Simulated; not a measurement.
**Run report: LaRhSi$_{3}$, band-structure calculation**

The run: band-structure calculation of LaRhSi$_{3}$ (I4mm, 5 atoms in the cell). Method and program: DFT PBEsol, scalar-relativistic, plane waves, PAW, no spin polarisation.

The structure derives from a Materials Project entry. Figures and captions count atoms from 1; the log counts them from 0 in places.

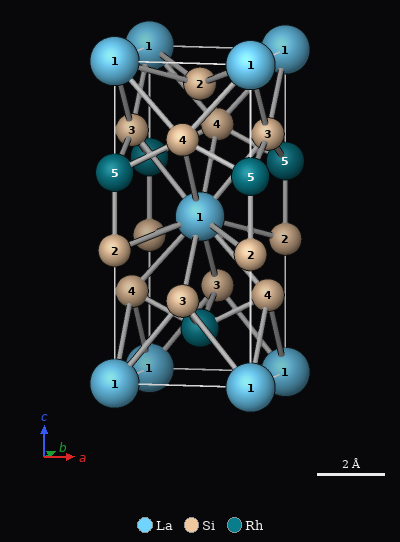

**Figure 1.** The input geometry (ball-and-stick view of the cell 2 times as large as that of the calculation, set on its symmetry axes, seen slightly off an axis; atoms are numbered from 1 in the order of the input).

### Input
```yaml
crystal:
  lattice:
    - [-2.1191380084, 2.1191380084, 4.8996316957]
    - [2.1191380084, -2.1191380084, 4.8996316957]
    - [2.1191380084, 2.1191380084, -4.8996316957]
  atoms:
    - { symbol: La, position: [0.9997175148, 0.9997175148, 0.0] }
    - { symbol: Si, position: [0.4122054418, 0.4122054418, 0.0] }
    - { symbol: Si, position: [0.2620243542, 0.7620243542, 0.5] }
    - { symbol: Si, position: [0.7620243542, 0.2620243542, 0.5] }
    - { symbol: Rh, position: [0.6540273251, 0.6540273251, 0.0] }
basis:
  ecutwfc: 420
kpoints:
  mp_grid: { grid: [12, 12, 12] }
  band_path:
    path:
      - [[0.0, 0.0, 0.0], [0.0, 0.0, 0.5], [0.25, 0.25, 0.25], [0.0, 0.5, 0.0], [0.0, 0.0, 0.0], [0.5, 0.5, -0.5], [0.29676615, 0.70323385, -0.29676615]]
      - [[-0.29676615, 0.29676615, 0.29676615], [0.0, 0.0, 0.0]]
      - [[0.0, 0.0, 0.5], [-0.0935323, 0.0935323, 0.5]]
      - [[0.5, 0.5, -0.0935323], [0.5, 0.5, -0.5]]
    npoints: 14
hamiltonian:
  xc: pbesol
scf:
  occupations: { method: gaussian, width: 0.1 }
  n_extra_bands: 12
output:
  forces: true
  stress: true
  eigenvalues: true
  populations: true
  dos: { projected: true, de: 0.02, nscf_kmesh: { grid: [18, 18, 18] } }
  bader: true
  write_density: true
  write_potential: true
  elf: true
  volumetric_format: npy
```

Run as:
```bash
dft run input.yaml --threads 2 --pin off --max-ram 5120MiB --backend cpu --events-out ev --progress --plain --runs-dir out
```

### Log
```
La: projections on atomic orbitals take those of the free atom [Kr 4d10] 4f0 5s2 5p6 5d1 6s2, of charge +0.00 (hamiltonian.pseudopotentials.projection_atoms); the dataset's partial waves leave at most 1.9e-5 of an orbital's norm unspanned inside its sphere
scf.n_extra_bands = 12 over 20 filled bands (N_el = 40.0): the run solves 32 bands
Engine: dft, x86_64-unknown-linux-gnu
Pseudopotentials: kind: paw
Pseudopotential: La, paw, valence charge 11, recommended cutoff 420 eV (normal), La.paw
Pseudopotential: Si, paw, valence charge 4, recommended cutoff 420 eV (normal), Si.paw
Pseudopotential: Rh, paw, valence charge 17, recommended cutoff 420 eV (normal), Rh.paw
Functional definition: PBEsol
  exchange = pbesol_x
  correlation = pbesol_c
Crystal: 5 atoms, lattice volume = 88.012 Å³
Basis set: ecut = 420 eV, 1697 PW (Γ), exchange–correlation on 80×80×80 points (8 copies of the dense FFT grid, shifted against one another)
Bands: 32, of which v1, the nominal top of the filled ones, is band 20 counted from 1 (19 counted from 0)
Symmetry: 8 space group operations
Space group: I4mm (ITA 107), of the structure as read, at distance tolerance 4.4e-5 Å
k-points: 163 of 1728 (time reversal used)
Non-local potential: La, projectors of the file, l = 0: 3, l = 1: 2, l = 2: 2, l = 3: 3
Non-local potential: Si, projectors of the file, l = 0: 2, l = 1: 2, l = 2: 2
Non-local potential: Rh, projectors of the file, l = 0: 3, l = 1: 2, l = 2: 2, l = 3: 1
PAW form: soft (Blöchl's): semilocal exchange-correlation on the pseudo side does not see the compensation charge
PAW frozen core: La, regenerated for the run's functional, and the local potential with it (the file was generated under x = pbe(κ = 0.804, μ = 0.2195149727645171), c = pbe(β = 0.06672455060314922))
PAW frozen core: Si, regenerated for the run's functional, and the local potential with it (the file was generated under x = pbe(κ = 0.804, μ = 0.2195149727645171), c = pbe(β = 0.06672455060314922))
PAW frozen core: Rh, regenerated for the run's functional, and the local potential with it (the file was generated under x = pbe(κ = 0.804, μ = 0.2195149727645171), c = pbe(β = 0.06672455060314922))
PAW one-centre angular grid: La, 590 points (default); XC on 64 Gauss nodes
PAW one-centre angular grid: Si, 110 points (default); XC on 64 Gauss nodes
PAW one-centre angular grid: Rh, 590 points (default); XC on 64 Gauss nodes
Initial density: superposition of atomic densities (neutral atoms: chi_scale 0, normalization atom), corrected by the library's trained network
Initial wavefunctions: pseudopotential atomic-orbital guess
Functional: x = pbesol(κ = 0.804, μ = 0.12345679012345678), c = pbesol(β = 0.046)
SCF iter   1: F=—  HF=-14369.067387 eV  |F-HF|=—  |Δ(HF+E_count)|=         —  Δρ=6.08e-3  dr2=4.33e-2  ethr=1.77e-3  ⟨swp⟩=6.0  Hψ=23490  notcnv=0  defer=2
preconditioner: auto → Kerker (q_TF=auto, 2.392 Å⁻¹)  [metal: Δε(μ)=0.015 eV  Ē_g=9.147 eV  σ=0.100 eV  W_gap=0.08  n_scr=14 (ndim 8)  ℏωp=21.7 eV  f_vac=0.000  D(μ)=1.94/eV (n_scr^D=10)]
SCF iter   2: F=—  HF=-14369.062141 eV  |F-HF|=—  |Δ(HF+E_count)|=   5.25e-3  Δρ=2.72e-3  dr2=9.62e-3  ethr=1.08e-4  ⟨swp⟩=1.0  Hψ=6520  notcnv=0  defer=4
SCF iter   3: F=—  HF=-14369.060456 eV  |F-HF|=—  |Δ(HF+E_count)|=   1.68e-3  Δρ=6.28e-4  dr2=7.40e-4  ethr=2.40e-5  ⟨swp⟩=2.2  Hψ=6718  notcnv=0  defer=4
SCF iter   4: F=—  HF=-14369.060293 eV  |F-HF|=—  |Δ(HF+E_count)|=   1.63e-4  Δρ=1.28e-4  dr2=1.52e-5  ethr=1.85e-6  ⟨swp⟩=2.0  Hψ=6659  notcnv=0  defer=4
SCF iter   5: F=—  HF=-14369.060305 eV  |F-HF|=—  |Δ(HF+E_count)|=   1.24e-5  Δρ=3.69e-5  dr2=1.92e-6  ethr=3.79e-8  ⟨swp⟩=2.7  Hψ=7815  notcnv=0  defer=4
SCF iter   6: F=-14369.060305 eV  HF=-14369.060305 eV  |F-HF|=1.52e-8  |Δ(HF+E_count)|=   3.42e-7  Δρ=7.04e-6  dr2=5.97e-8  ethr=2.50e-10  ⟨swp⟩=11.2  Hψ=37981  notcnv=0
SCF 1 converged in 6 iterations: F = -14369.060305 eV  dr2 = 5.97e-8
  greatest PAW one-centre occupation: 1.000 electrons in one spin orbital (limit 2), on the Rh atom at site 4 (counted from 0), in its partial waves of l = 0
NSCF: frozen V_eff on 130 k-points
NSCF: frozen V_eff on 480 k-points
SCF converged after 6 iterations
Free energy (F): -14369.060305 eV
Harris-Foulkes:  -14369.060305 eV  (|F-HF|=1.52e-8)
Internal energy: -14369.050601 eV  (E = F + TS)
E sigma→0 (E₀):  -14369.055453 eV
Entropy (-TS):   -0.009703 eV (-1.941 meV/atom)
Fermi energy:    13.193776 eV
--- Per-component energies (eV) ---
  E_band       = -173.931375
  E_kinetic    = 895.347449
  E_local      = -3042.982204  (includes V_loc(G=0)·N_el)
  E_nonlocal   = 529.386592
  E_hartree    = 1180.897356
  E_xc         = -528.614413
  E_vxc        = -573.078874  (∫ρ·V_xc dr)
  E_paw        = -10349.345941  (= ΣΔE_a)
  E_vpaw       = -344.398332  (= ΣTr[D̂ρ^β])
  E_aug_tail   = 0.000893  (compensation charges beyond the density's cutoff)
  E_ewald      = -3054.280725
  E_core_change = 0.540391  (= ΣΔE_core)
  E_smearing   = -0.009703  (= −TS)
  E_closure    = -0.000000  (closes the sum)
  Σ components = -14369.060305   (vs F -14369.060305, Δ=0.00e0)
--- Forces (eV/Å), atoms counted from 1 ---
  atom   1  La     0.00000000     0.00000000     0.00015739
  atom   2  Si    -0.00000000     0.00000000     0.00331832
  atom   3  Si    -0.00000000     0.00000000    -0.00064646
  atom   4  Si     0.00000000    -0.00000000    -0.00064646
  atom   5  Rh     0.00000000     0.00000000    -0.00215163
  max |Σ_I F_I| component: 3.12e-5 eV/Å
--- Stress (GPa, compression-positive) ---
       -0.001374      -0.000000      -0.000000
       -0.000000      -0.001374       0.000000
       -0.000000       0.000000      -0.005226
  P = ⅓ Tr σ = -0.0027 GPa (-0.027 kbar)
--- Band table (eV; the first three rows and the last of 163) ---
  k-point 0: bands = ["-65.4683", "-33.4381", "-33.4381", "-33.4226", "-19.0149", "-3.0211", "-2.7359", "-2.7359", "1.5425", "6.6958", "6.8191", "8.1417", "8.1417", "9.5975", "9.8798", "10.1378", "10.5692", "11.4332", "11.4332", "13.4620", "13.4620", "14.4279", "14.6529", "15.3780", "15.5209", "15.5209", "15.8165", "15.9286", "16.2856", "16.2856", "16.3534", "17.6315"]
  k-point 1: bands = ["-65.4683", "-33.4382", "-33.4382", "-33.4226", "-19.0122", "-3.0147", "-2.7752", "-2.7584", "1.6839", "6.5322", "6.6925", "7.9954", "8.2719", "9.7815", "10.0806", "10.1592", "10.4630", "11.5228", "11.6368", "12.6851", "13.2335", "14.5401", "14.8973", "15.4700", "15.4962", "15.5102", "15.8310", "15.9455", "16.0495", "16.3726", "16.9490", "17.3138"]
  k-point 2: bands = ["-65.4682", "-33.4387", "-33.4386", "-33.4224", "-19.0048", "-3.0010", "-2.8646", "-2.8191", "2.0709", "5.9869", "6.6007", "7.8916", "8.5342", "9.7858", "10.0057", "10.3482", "10.6117", "11.4010", "11.7935", "12.1956", "13.0334", "14.6828", "15.2656", "15.4316", "15.4508", "15.5413", "15.8519", "15.9574", "15.9935", "16.6834", "16.7330", "17.3275"]
  k-point 162: bands = ["-65.4683", "-33.4381", "-33.4381", "-33.4227", "-19.0121", "-3.2301", "-2.7434", "-2.7434", "2.5264", "5.4243", "6.4990", "8.5646", "8.5646", "8.6895", "10.2059", "10.7359", "10.7359", "10.9322", "12.9609", "13.9488", "13.9488", "14.6384", "14.7186", "15.2180", "15.4424", "15.5501", "15.5501", "15.6253", "15.9329", "15.9329", "16.2049", "16.9060"]
--- Löwdin populations: 5 sites ---
  site symbol       q [e]
     0     La     10.9571
     1     Si      4.0091
     2     Si      3.9407
     3     Si      3.9407
     4     Rh     16.8496
  spilling = 0.007571 (of n_electrons = 40.000000)
--- Bader charges: 5 sites ---
  site symbol  charge [e]  shift [e]
     0     La      1.4045     0.0000
     1     Si     -0.3180     0.0023
     2     Si      0.1849     0.0009
     3     Si      0.1850     0.0009
     4     Rh     -1.4564     0.0042
  estimated error of the sums over rays = 1.3e-3 e
```

### File populations.tsv
```
# site	symbol	l	j	q
# orbitals = lowdin
# n_electrons = 40.000000
# spilling = 0.007571
# projection_atom_La: [Kr 4d10] 4f0 5s2 5p6 5d1 6s2
0	La	0_5S	-	1.923713
0	La	0_6S	-	0.417226
0	La	1_5P	-	5.945345
0	La	2_5D	-	2.407012
0	La	3_4F	-	0.263810
1	Si	0_3S	-	1.254579
1	Si	1_3P	-	2.754521
2	Si	0_3S	-	1.290376
2	Si	1_3P	-	2.650291
3	Si	0_3S	-	1.290376
3	Si	1_3P	-	2.650291
4	Rh	0_4S	-	1.975924
4	Rh	0_5S	-	0.504203
4	Rh	1_4P	-	5.982355
4	Rh	2_4D	-	8.387120
```

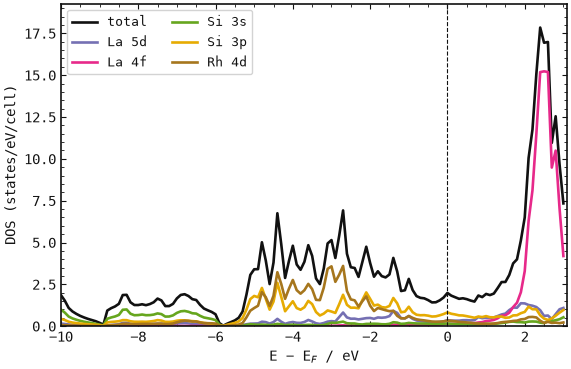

**Figure 2.** Density of states (projected on Löwdin-orthogonalised atomic shells), with energies from the Fermi level. There are states at the Fermi level: a metal at this level of theory.

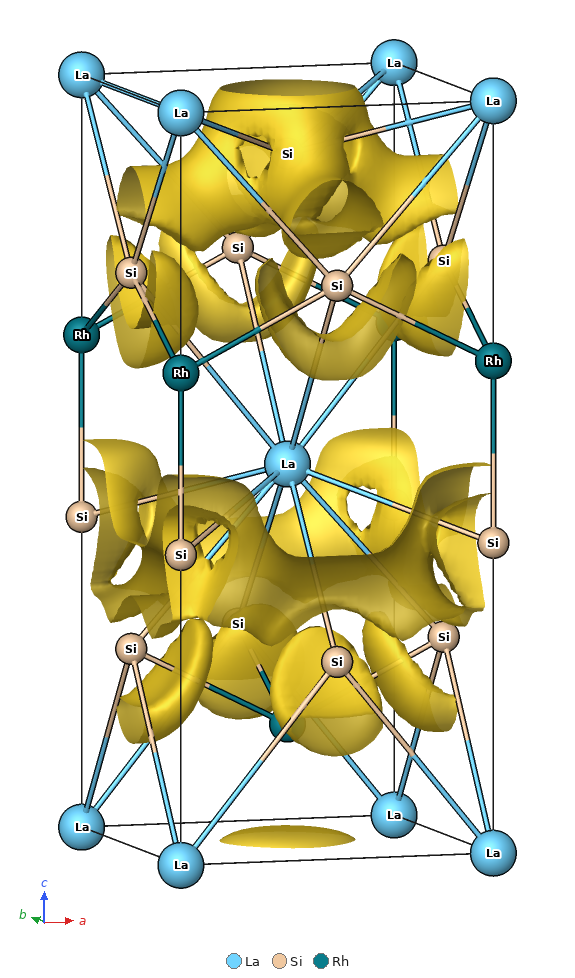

**Figure 3.** Isosurface of the electron localisation function at 0.65 (yellow), seen slightly off an axis. Only the valence region is drawn (cores and ρ < 0.01 e/Å³ removed). Sticks mark near contacts. The outline is the cell set on symmetry axes. Values along the shortest contacts: Si–Rh (2.37 Å): the ELF is about 0.45 at the midpoint. La–Si (3.12 Å): the ELF peaks at about 0.65 in the valence shell of Si, 0.9 Å from its nucleus, and drops to about 0.15 between the two atoms (a polar contact without a shared pair, in a metal). The fields are those of the smooth PAW valence density.

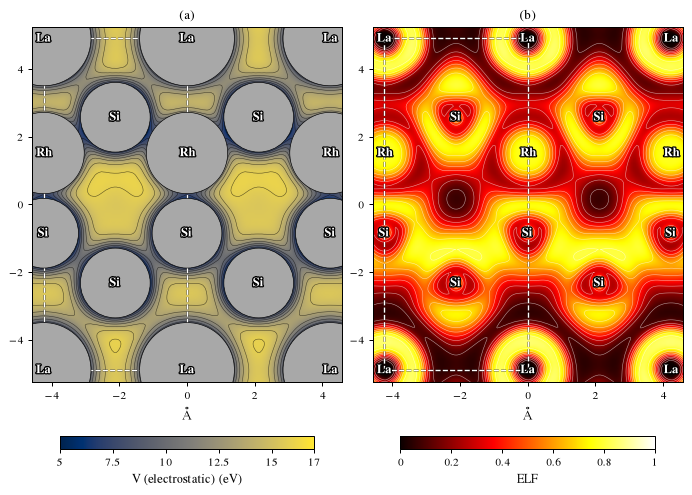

**Figure 4.** (a) electrostatic potential energy of an electron; (b) ELF on the (010) plane of the conventional cell. Grey discs, where drawn, cover atomic cores. Si–Rh (2.37 Å): the ELF is about 0.40 at the midpoint. La–Si (3.33 Å): the ELF peaks at about 0.65 in the valence shell of Si, 1.0 Å from its nucleus, and drops to about 0.10 between the two atoms; a polar contact without a shared pair, in a metal. The strong features right at La and Rh lie inside the PAW spheres (semicore, d or f shells) and say nothing about bonding. Outside the cores the potential energy rises away from the atoms and is highest about 1.9 Å from the nearest atoms; outside the discs it spans about 10 eV, and its zero is arbitrary.

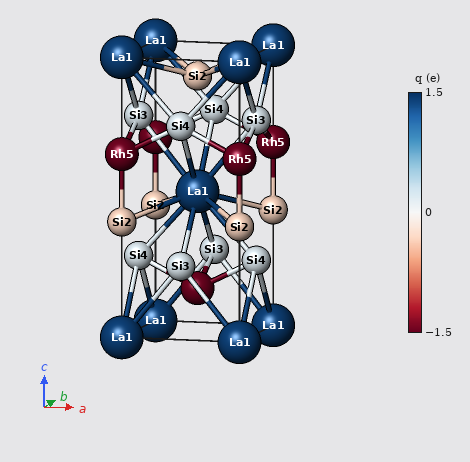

**Figure 5.** Bader charges, as the colour of each atom (ball-and-stick view of the cell 2 times as large as that of the calculation, set on its symmetry axes, seen slightly off an axis; atoms are numbered from 1 in the order of the input). By element: La +1.40, Si −0.32 to +0.18 and Rh −1.46 e.

### Key numbers

- outcome: converged
- space group (tolerance 0.01 Å): I4mm (107)
- electrons treated: 40
- free energy: −14369.0603 eV
- Fermi energy: 13.194 eV
- gap on the k-point mesh: none (metallic)
- pressure: 0.00 GPa
- largest force (length of the vector): 0.003 eV/Å
- hardware: 2 threads of Intel Xeon (Sapphire Rapids), 64 GiB of memory available, shared host
- wall time: 84 s (CPU time 2.7 min)
- peak memory: 1.1 GiB
